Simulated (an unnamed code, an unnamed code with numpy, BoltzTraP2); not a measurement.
## CdTe: deformation potentials from strained cells

Aim: how do the band edges of CdTe move and split under small strains?

Program: the unnamed code. Level of theory: DFT LDA, scalar-relativistic, plane waves, PAW. Results are calculated unless marked as measured.

The database entry behind the starting cell differs from later determinations by our own check (an axis about 1.1 % short against later determinations), so it need not match the best structure at ambient conditions.

## Step 1: The starting structure

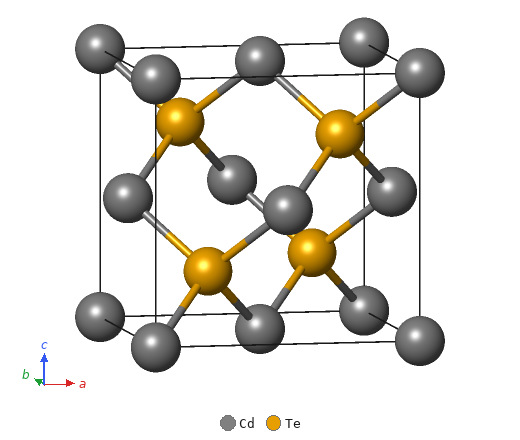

The starting structure, seen slightly off an axis (cadmium grey, tellurium orange). This picture shows the conventional cell, with its axes. Bonds to atoms that aren't drawn are left out. Some periodic images of atoms are drawn too.

## Step 2: Run at the given cell

The cell keeps its given size, so that the results do not carry the functional's error in volume. Symmetry or small forces leave the ions in place.

File input.yaml:

```yaml
crystal:
  lattice:
    - [0.0, 3.205, 3.205]
    - [3.205, 0.0, 3.205]
    - [3.205, 3.205, 0.0]
  atoms:
    - { symbol: Cd, position: [0.0, 0.0, 0.0] }
    - { symbol: Te, position: [0.75, 0.75, 0.75] }
kpoints:
  mp_grid: { grid: [8, 8, 8] }
hamiltonian:
  xc: lda
scf:
  occupations: { method: gaussian, width: 0.02 }
output:
  forces: true
  stress: true
  eigenvalues: true
  populations: true
  write_density: true
  write_potential: true
  elf: true
  volumetric_format: npy
```

Command:

```sh
$ dft run input.yaml --threads 4 --pin off --max-ram 9216MiB --backend cpu --events-out ev --progress --plain --runs-dir out
```

Numbers of over 12 decimals in the logs are rounded to 6 here.

What it wrote:

```text
Engine: dft, x86_64-unknown-linux-gnu
Pseudopotentials: kind: paw
Pseudopotential: Cd, paw, valence charge 20, recommended cutoff 420 eV (normal), Cd.paw
Pseudopotential: Te, paw, valence charge 16, recommended cutoff 420 eV (normal), Te.paw
Functional definition: SPW92
  exchange = slater_x
  correlation = pw_c
Crystal: 2 atoms, lattice volume = 65.844 Å³
Basis set: ecut = 420 eV, 1243 PW (Γ)
[...]
k-point 1: bands = [... 14 lower, -0.4796, 6.2999, 7.4679, 7.4679, 9.1662, 12.0974, 12.3545, 12.3545]
  k-point 2: bands = [... 14 lower, -0.4793, 4.7339, 7.1543, 7.1543, 9.4829, 12.7061, 12.7061, 12.8883]
  k-point 28: bands = [... 14 lower, 0.1230, 3.1990, 5.1350, 5.2441, 11.8848, 12.1763, 13.0839, 13.7997]
--- Löwdin populations: 2 sites ---
  site symbol       q [e]
     0     Cd     18.8666
     1     Te     16.9036
  spilling = 0.006385 (of n_electrons = 36.000000)
[key lines of the parts left out:]
SCF converged after 6 iterations
Free energy (F): -14945.810887 eV
Fermi energy:    7.923193 eV
P = ⅓ Tr σ = -0.0286 GPa (-0.286 kbar)
```

Elapsed: 0.98 s, on 4 threads of Intel Xeon Platinum 8488C (Sapphire Rapids), shared host; peak memory 0.45 GiB; 3.2 s of CPU time.

This step gave:

```
free energy                         : -14945.8109 eV
pressure                            : -0.02861 GPa
energy per atom                     : -7472.9054 eV
volume per atom                     : 32.92 Å³
VBM k                               : 0, 0, 0
CBM k                               : 0, 0, 0
gap on the ground-state mesh        : 0.6112 eV
direct gap on the ground-state mesh : 0.6112 eV
```

At this level the gap is 0.61 eV on the k-mesh of the self-consistent run, which can miss the band edges.

## Step 3: Effective masses

Central differences along 13 directions give the curvature at each extremum. Two step lengths are used, which the caption names.

input.yaml, the sections that differ from step 2:

```yaml
scf:
  occupations: { method: gaussian, width: 0.01 }
  n_extra_bands: 8
output:
  eigenvalues: true
  eigenstates:
    kpoints:
      - [0.0, 0.0, 0.0]
      - [0.0, 0.004080733, 0.004080733]
      - [0.004080733, 0.0, 0.004080733]
      - [0.004080733, 0.004080733, 0.0]
      - [0.002885514, 0.002885514, 0.005771028]
      - [-0.002885514, 0.002885514, 0.0]
      - [0.002885514, 0.005771028, 0.002885514]
      - [-0.002885514, 0.0, 0.002885514]
      [... 98 more points cut here ...]
checkpoint:
  read: start.run
  write: ck
  compress: false
  write_wavefunctions: false
  write_every: 100000
# crystal, kpoints, hamiltonian: as in step 2
```

What it wrote:

```text
[...]
Crystal: 2 atoms, lattice volume = 65.844 Å³
Basis set: ecut = 420 eV, 1243 PW (Γ)
Bands: 26, of which v1, the nominal top of the filled ones, is band 18 counted from 1 (17 counted from 0)
Symmetry: 24 space group operations
[...]
k-points: 29 of 512 (time reversal used)
[...]
--- Band table (eV; the first three rows and the last of 29) ---
  k-point 0: bands = [... 14 lower, -0.4786, 7.6172, 7.6172, 7.6172, 8.2284, 12.1318, 12.1318, 12.1318, ... 4 higher]
  k-point 1: bands = [... 14 lower, -0.4798, 6.2999, 7.4679, 7.4679, 9.1662, 12.0974, 12.3545, 12.3545, ... 4 higher]
  k-point 2: bands = [... 14 lower, -0.4795, 4.7339, 7.1543, 7.1543, 9.4829, 12.7061, 12.7061, 12.8883, ... 4 higher]
  k-point 28: bands = [... 14 lower, 0.1228, 3.1990, 5.1350, 5.2441, 11.8848, 12.1763, 13.0839, 13.7997, ... 4 higher]
[key lines of the parts left out:]
SCF converged after 2 iterations
Free energy (F): -14945.810887 eV
Fermi energy:    7.922928 eV
```

It took 2.5 s on 4 threads; peak memory 0.43 GiB; 9 s of CPU time.

Numbers from this step:

| Item | Value |
| --- | --- |
| gap | 0.6112 eV |
| least direct gap at the extrema | 0.6112 eV |

Principal masses from central differences at 0.008 and 0.03 1/Å; none where several bands meet, where no mass tensor could be fitted or where the gap at the point is too small for a parabola. Band extrema:

```tsv
band	point	k1	k2	k3	valleys in the zone	degeneracy	E - E_VBM (eV)	direct gap there (eV)	m1 (m_e)	m2 (m_e)	m3 (m_e)	DOS mass of one valley (m_e)	conductivity mass (m_e)	non-parabolicity (1/eV)
conduction	Γ	0	0	0	1	1	0.6112	0.6112	0.0501	0.0501	0.0501	0.0501	0.0501	1.6
valence	Γ	0	0	0	1	3	0	0.6112	-	-	-	-	-	-
```

The refined gap is 0.611 eV, within a few meV of the value on the ground-state mesh. The valence top is threefold here, which spin–orbit coupling would split.

## Step 4: Strained cell: uniform, +0.5 %

Uniform scaling of the cell gives the volume potentials and the stiffness against it.

The cell differs from the one that the last finished run ended in (a 4.533 → 4.555 Å, b 4.533 → 4.555 Å, c 4.533 → 4.555 Å).

File input.yaml:

```yaml
crystal:
  lattice:
    - [0.0, 3.221025, 3.221025]
    - [3.221025, 0.0, 3.221025]
    - [3.221025, 3.221025, 0.0]
  atoms:
    - { symbol: Cd, position: [0.0, 0.0, 0.0] }
    - { symbol: Te, position: [0.75, 0.75, 0.75] }
kpoints:
  mp_grid: { grid: [6, 6, 6] }
hamiltonian:
  xc: lda
scf:
  occupations: { method: gaussian, width: 0.01 }
  n_extra_bands: 8
output:
  forces: true
  stress: true
  eigenvalues: true
  eigenstates: { kpoints: [[0.0, 0.0, 0.0], [0.0, 0.0, 0.0]] }
  write_potential: true
  volumetric_format: npy
```

What it wrote:

```text
[...]
Crystal: 2 atoms, lattice volume = 66.836 Å³
Basis set: ecut = 420 eV, 1291 PW (Γ)
Bands: 26, of which v1, the nominal top of the filled ones, is band 18 counted from 1 (17 counted from 0)
[... 1 set-up line as in the run before ...]
[...]
k-points: 16 of 216 (time reversal used)
[...]
k-point 0: bands = [... 14 lower, -0.6534, 7.4026, 7.4026, 7.4026, 7.9660, 11.9242, 11.9242, 11.9242, ... 4 higher]
  k-point 1: bands = [... 14 lower, -0.6548, 5.5678, 7.1628, 7.1628, 9.1189, 12.0113, 12.2722, 12.2722, ... 4 higher]
  k-point 2: bands = [... 14 lower, -0.5645, 3.6790, 6.7645, 6.7645, 9.1743, 12.5644, 12.5644, 13.5254, ... 4 higher]
  k-point 15: bands = [... 14 lower, -0.0956, 3.0225, 5.0941, 5.1771, 11.0411, 11.0426, 14.0006, 14.2953, ... 4 higher]
[key lines of the parts left out:]
SCF converged after 6 iterations
Free energy (F): -14945.802039 eV
Fermi energy:    7.684366 eV
P = ⅓ Tr σ = -0.6752 GPa (-6.752 kbar)
```

Wall time 0.81 s (4 threads); peak memory 0.41 GiB.

From the run's Fermi level; bands 1 to 18 are filled. Levels at the listed points:

```tsv
k1	k2	k3	band 16 (eV)	band 17 (eV)	band 18 (eV)	band 19 (eV)	band 20 (eV)	band 21 (eV)
0	0	0	-0.2818	-0.2818	-0.2818	0.2816	4.24	4.24
0	0	0	-0.2818	-0.2818	-0.2818	0.2816	4.24	4.24
```

The pressure is -0.68 GPa.

The run ends at a pressure of -0.68 GPa.

## Step 5: Strained cell: uniform, -0.5 %

The opposite sign, so that central differences cancel the even orders.

The cell differs from the one that the last finished run ended in (a 4.555 → 4.510 Å, b 4.555 → 4.510 Å, c 4.555 → 4.510 Å).

input.yaml: that of step 4 with these lines changed.

```diff
@@ -2,5 +2,5 @@
   lattice:
-    - [0.0, 3.221025, 3.221025]
-    - [3.221025, 0.0, 3.221025]
-    - [3.221025, 3.221025, 0.0]
+    - [0.0, 3.188975, 3.188975]
+    - [3.188975, 0.0, 3.188975]
+    - [3.188975, 3.188975, 0.0]
   atoms:
```

What it wrote:

```text
[...]
Crystal: 2 atoms, lattice volume = 64.861 Å³
Basis set: ecut = 420 eV, 1243 PW (Γ)
Bands: 26, of which v1, the nominal top of the filled ones, is band 18 counted from 1 (17 counted from 0)
[... 1 set-up line as in the run before ...]
[...]
k-points: 16 of 216 (time reversal used)
[...]
k-point 0: bands = [... 14 lower, -0.3034, 7.8446, 7.8446, 7.8446, 8.4990, 12.3448, 12.3448, 12.3448, ... 4 higher]
  k-point 1: bands = [... 14 lower, -0.3051, 5.9713, 7.5893, 7.5893, 9.6303, 12.4695, 12.7071, 12.7071, ... 4 higher]
  k-point 2: bands = [... 14 lower, -0.2177, 3.9978, 7.1684, 7.1684, 9.6515, 13.0017, 13.0017, 14.0466, ... 4 higher]
  k-point 15: bands = [... 14 lower, 0.2985, 3.3149, 5.4156, 5.4909, 11.4575, 11.5319, 14.5047, 14.7877, ... 4 higher]
[key lines of the parts left out:]
SCF converged after 6 iterations
Free energy (F): -14945.802052 eV
Fermi energy:    8.171872 eV
P = ⅓ Tr σ = 0.7108 GPa (7.108 kbar)
```

Run time: 0.8 s. Hardware: 4 threads; peak memory 0.41 GiB; 2.3 s of CPU time.

From the run's Fermi level; bands 1 to 18 are filled. Levels at the listed points:

```tsv
k1	k2	k3	band 16 (eV)	band 17 (eV)	band 18 (eV)	band 19 (eV)	band 20 (eV)	band 21 (eV)
0	0	0	-0.3273	-0.3273	-0.3273	0.3271	4.173	4.173
0	0	0	-0.3273	-0.3273	-0.3273	0.3271	4.173	4.173
```

The pressure is 0.71 GPa.

The run ends at a pressure of 0.71 GPa.

## Step 6: Strained cell: along z, +0.5 %

A stretch along z lowers the symmetry: it can split degenerate edges and shift valleys on the z axis against those on x and y.

The cell differs from the one that the last finished run ended in (a 4.510 → 4.544 Å, b 4.510 → 4.544 Å, c 4.510 → 4.533 Å).

input.yaml: that of step 5 with these lines changed.

```diff
@@ -2,5 +2,5 @@
   lattice:
-    - [0.0, 3.188975, 3.188975]
-    - [3.188975, 0.0, 3.188975]
-    - [3.188975, 3.188975, 0.0]
+    - [0.0, 3.205, 3.221025]
+    - [3.205, 0.0, 3.221025]
+    - [3.205, 3.205, 0.0]
   atoms:
```

What it wrote:

```text
[...]
Crystal: 2 atoms, lattice volume = 66.173 Å³
Basis set: ecut = 420 eV, 1259 PW (Γ)
Bands: 26, of which v1, the nominal top of the filled ones, is band 18 counted from 1 (17 counted from 0)
Symmetry: 8 space group operations
[...]
k-points: 30 of 216 (time reversal used)
[...]
k-point 0: bands = [... 14 lower, -0.5372, 7.5362, 7.5535, 7.5535, 8.1412, 12.0623, 12.0623, 12.0638, ... 4 higher]
  k-point 1: bands = [... 14 lower, -0.5388, 5.7004, 7.2951, 7.3107, 9.2873, 12.1611, 12.4141, 12.4175, ... 4 higher]
  k-point 2: bands = [... 14 lower, -0.4498, 3.7838, 6.8861, 6.9084, 9.3312, 12.6963, 12.7203, 13.6977, ... 4 higher]
  k-point 29: bands = [... 14 lower, -0.0420, 3.0149, 5.5821, 5.5821, 9.9551, 10.1256, 16.2807, 16.6890, ... 4 higher]
[key lines of the parts left out:]
SCF converged after 6 iterations
Free energy (F): -14945.803868 eV
Fermi energy:    7.847410 eV
P = ⅓ Tr σ = -0.2368 GPa (-2.368 kbar)
```

It took 1.2 s on 4 threads; peak memory 0.45 GiB.

From the run's Fermi level; bands 1 to 18 are filled. Levels at the listed points:

```tsv
k1	k2	k3	band 16 (eV)	band 17 (eV)	band 18 (eV)	band 19 (eV)	band 20 (eV)	band 21 (eV)
0	0	0	-0.3112	-0.2939	-0.2939	0.2938	4.215	4.215
0	0	0	-0.3112	-0.2939	-0.2939	0.2938	4.215	4.215
```

The run ends at a pressure of -0.24 GPa.

## Step 7: Strained cell: along z, -0.5 %

The same strain reversed: the difference of the two runs gives the linear term.

The cell differs from the one that the last finished run ended in (a 4.544 → 4.521 Å, b 4.544 → 4.521 Å, γ 59.8 → 60.2°).

input.yaml: that of step 6 with these lines changed.

```diff
@@ -2,4 +2,4 @@
   lattice:
-    - [0.0, 3.205, 3.221025]
-    - [3.205, 0.0, 3.221025]
+    - [0.0, 3.205, 3.188975]
+    - [3.205, 0.0, 3.188975]
     - [3.205, 3.205, 0.0]
```

What it wrote:

```text
[...]
Crystal: 2 atoms, lattice volume = 65.514 Å³
Basis set: ecut = 420 eV, 1243 PW (Γ)
Bands: 26, of which v1, the nominal top of the filled ones, is band 18 counted from 1 (17 counted from 0)
[... 1 set-up line as in the run before ...]
[...]
k-points: 30 of 216 (time reversal used)
[...]
k-point 0: bands = [... 14 lower, -0.4204, 7.6893, 7.6893, 7.7065, 8.3189, 12.2021, 12.2034, 12.2034, ... 4 higher]
  k-point 1: bands = [... 14 lower, -0.4222, 5.8349, 7.4373, 7.4529, 9.4577, 12.3138, 12.5582, 12.5634, ... 4 higher]
  k-point 2: bands = [... 14 lower, -0.3342, 3.8900, 7.0206, 7.0431, 9.4903, 12.8420, 12.8662, 13.8715, ... 4 higher]
  k-point 29: bands = [... 14 lower, 0.0983, 3.1463, 5.6635, 5.6635, 10.0535, 10.2175, 16.5340, 16.8882, ... 4 higher]
[key lines of the parts left out:]
SCF converged after 6 iterations
Free energy (F): -14945.803899 eV
Fermi energy:    8.012709 eV
P = ⅓ Tr σ = 0.2248 GPa (2.248 kbar)
```

The job ended after 1.2 s (4 threads; peak memory 0.45 GiB).

From the run's Fermi level; bands 1 to 18 are filled. Levels at the listed points:

```tsv
k1	k2	k3	band 16 (eV)	band 17 (eV)	band 18 (eV)	band 19 (eV)	band 20 (eV)	band 21 (eV)
0	0	0	-0.3234	-0.3234	-0.3062	0.3062	4.189	4.191
0	0	0	-0.3234	-0.3234	-0.3062	0.3062	4.189	4.191
```

The run ends at a pressure of 0.22 GPa.

## Step 8: Strained cell: shear along [111], +0.5 %

A shear along [111] gives the trigonal potential and C44. The ions follow it, since the sublattices can shift against each other.

The cell differs from the one that the last finished run ended in (a 4.521 → 4.555 Å, b 4.521 → 4.555 Å, c 4.533 → 4.555 Å, α 59.9 → 59.3°, β 59.9 → 59.3°, γ 60.2 → 59.3°).

input.yaml, the sections that differ from step 7:

```yaml
crystal:
  lattice:
    - [0.03205, 3.221025, 3.221025]
    - [3.221025, 0.03205, 3.221025]
    - [3.221025, 3.221025, 0.03205]
  atoms:
    - { symbol: Cd, position: [0.0, 0.0, 0.0] }
    - { symbol: Te, position: [0.75, 0.75, 0.75] }
relax:
  adjacent_minimum: "off"
  f_tol: 0.002
  max_steps: 30
# kpoints, hamiltonian, scf, output: as in step 7
```

What it wrote:

```text
[...]
k-point 31: bands = [... 14 lower, -0.1358, 2.9012, 6.8351, 6.8351, 9.4023, 12.8112, 12.8112, 14.5167, ... 4 higher]
--- Relaxed structure (4 steps of the walk, 4 accepted, 0 SCFs on fresh bases) ---
  F+E_penalty+E_count = -14945.80284947 eV   max|allowed force component| = 2.596e-4 eV/Å
  atoms:
    - { symbol: Cd, position: [-0.00101127, -0.00101127, -0.00101127] }
    - { symbol: Te, position: [0.751011, 0.751011, 0.751011] }
[key lines of the parts left out:]
SCF converged after 2 iterations
Free energy (F): -14945.802849 eV
Fermi energy:    7.939354 eV
P = ⅓ Tr σ = -0.0102 GPa (-0.102 kbar)
```

Elapsed: 3.4 s, on 4 threads; peak memory 0.47 GiB.

From the run's Fermi level; bands 1 to 18 are filled. Levels at the listed points:

```tsv
k1	k2	k3	band 16 (eV)	band 17 (eV)	band 18 (eV)	band 19 (eV)	band 20 (eV)	band 21 (eV)
0	0	0	-0.3747	-0.2896	-0.2896	0.2895	4.107	4.242
0	0	0	-0.3747	-0.2896	-0.2896	0.2895	4.107	4.242
```

The relaxation ends 0.6 meV an atom lower, with a largest force component of 2.6e-4 eV/Å.

## Step 9: Strained cell: shear along [111], -0.5 %

The same strain reversed: the difference of the two runs gives the linear term.

The cell differs from the one that the last finished run ended in (a 4.555 → 4.510 Å, b 4.555 → 4.510 Å, c 4.555 → 4.510 Å, α 59.3 → 60.7°, β 59.3 → 60.7°, γ 59.3 → 60.7°).

input.yaml: that of step 8 with these lines changed.

```diff
@@ -2,5 +2,5 @@
   lattice:
-    - [0.03205, 3.221025, 3.221025]
-    - [3.221025, 0.03205, 3.221025]
-    - [3.221025, 3.221025, 0.03205]
+    - [-0.03205, 3.188975, 3.188975]
+    - [3.188975, -0.03205, 3.188975]
+    - [3.188975, 3.188975, -0.03205]
   atoms:
```

What it wrote:

```text
[...]
Crystal: 2 atoms, lattice volume = 65.839 Å³
Basis set: ecut = 420 eV, 1267 PW (Γ)
Bands: 26, of which v1, the nominal top of the filled ones, is band 18 counted from 1 (17 counted from 0)
Symmetry: 6 space group operations
[...]
k-points: 32 of 216 (time reversal used)
[...]
k-point 31: bands = [... 14 lower, -0.0930, 2.9709, 6.7431, 6.7431, 9.1889, 12.6752, 12.6752, 14.4463, ... 4 higher]
--- Relaxed structure (4 steps of the walk, 4 accepted, 0 SCFs on fresh bases) ---
  F+E_penalty+E_count = -14945.80286483 eV   max|allowed force component| = 5.360e-4 eV/Å
  atoms:
    - { symbol: Cd, position: [0.00105261, 0.00105261, 0.00105261] }
    - { symbol: Te, position: [0.748947, 0.748947, 0.748947] }
[key lines of the parts left out:]
SCF converged after 2 iterations
Free energy (F): -14945.802865 eV
Fermi energy:    7.950975 eV
P = ⅓ Tr σ = -0.0103 GPa (-0.103 kbar)
```

The job ended after 3.4 s (4 threads; peak memory 0.47 GiB; 12 s of CPU time).

From the run's Fermi level; bands 1 to 18 are filled. Levels at the listed points:

```tsv
k1	k2	k3	band 16 (eV)	band 17 (eV)	band 18 (eV)	band 19 (eV)	band 20 (eV)	band 21 (eV)
0	0	0	-0.3554	-0.3554	-0.2784	0.2784	4.137	4.137
0	0	0	-0.3554	-0.3554	-0.2784	0.2784	4.137	4.137
```

The relaxation ends 0.7 meV an atom lower, with a largest force component of 5.4e-4 eV/Å.

## Step 10: Deformation potentials

Levels of different cells share no zero. Differences between bands need none; single edges are taken against the potential at the nuclei and a deep semicore band.

This step: DFT LDA, scalar-relativistic, plane waves, PAW (unnamed code with numpy post-processing).

This step gave:

- bulk modulus: 46.2 GPa
- conduction volume potential: -5.802 eV, from the deepest semicore band
- valence volume potential: -2.766 eV, from the deepest semicore band
- C11: 58.5 GPa
- C12: 40 GPa
- C44: 21.4 GPa
- shear deformation potential b: -1.152 eV (Bir-Pikus, valence band at Γ)
- shear deformation potential d: -3.121 eV (Bir-Pikus, valence band at Γ)
- effective acoustic potentials: 5.8, 5.76 eV, electrons and holes, as the scattering model takes them: the volume part, with a shear part where a uniaxial potential or b and d were obtained; below cubic symmetry the r.m.s. over the strain directions that were run, each counted once
- volume deformation potential of the gap: -3.036 eV, dE_gap/dlnV
- pressure coefficient of the gap: 65.7 meV/GPa

Central differences at +-0.005; hydro per unit volume strain; trig: xy = yz = xz; mean over a degenerate set; potential at the nuclei: smooth potential under a Gaussian of 0.2 Å, mean over atoms; neither reference gives absolute potentials. Deformation, by row:

```tsv
strain	band	point	kx (Å⁻¹)	ky (Å⁻¹)	kz (Å⁻¹)	dE/d(strain), from the electrostatic potential at the nuclei (eV)	the same from the deepest semicore band (eV)	lowest branch less the mean (eV)	highest branch less the mean (eV)
hydro	conduction	Γ	0	0	0	-5.674	-5.802	-	-
hydro	valence	Γ	0	0	0	-2.638	-2.766	0	0
zz	conduction	Γ	0	0	0	-5.668	-5.801	-	-
zz	valence	Γ	0	0	0	-2.632	-2.765	-2.304	1.152
trig	conduction	Γ	0	0	0	-0.054	-0.052	-	-
trig	valence	Γ	0	0	0	0.016	0.018	-10.81	5.406
```

One per cent more volume, by uniform scaling, moves the gap of 0.61 eV by -30 meV.

## Step 11: Outcome

```
bulk modulus                            : 46.2 GPa
conduction volume potential             : -5.802 eV, from the deepest semicore band
valence volume potential                : -2.766 eV, from the deepest semicore band
C11                                     : 58.5 GPa
C12                                     : 40 GPa
C44                                     : 21.4 GPa
shear deformation potential b           : -1.152 eV (Bir-Pikus, valence band at Γ)
shear deformation potential d           : -3.121 eV (Bir-Pikus, valence band at Γ)
effective acoustic potentials           : 5.8, 5.76 eV, electrons and holes, as the scattering model takes them: the volume part, with a shear part where a uniaxial potential or b and d were obtained; below cubic symmetry the r.m.s. over the strain directions that were run, each counted once
volume deformation potential of the gap : -3.036 eV, dE_gap/dlnV
pressure coefficient of the gap         : 65.7 meV/GPa
```

In words: The gap changes by -3.04 eV per unit of uniform volume strain, and by 66 meV per GPa of hydrostatic pressure. Uniform shrinking of the cell opens the gap. Differences between bands need no reference. Shifts of a single edge depend on the reference, and neither one used here is absolute. Spin–orbit coupling is left out, which can shift and split bands of the heavier elements.

[Launcher and loader lines and one remark on files are left out of these logs.]

[Logs are printed without paths, hosts, clocks, repeated set-up lines and the standing remarks that a program may print on its own settings, such as how far it seeks lower states.]

[Hosts, paths, dates, database ids (printed as entryN), source tags and the programs' standing remarks are cut or masked in the printed files.]
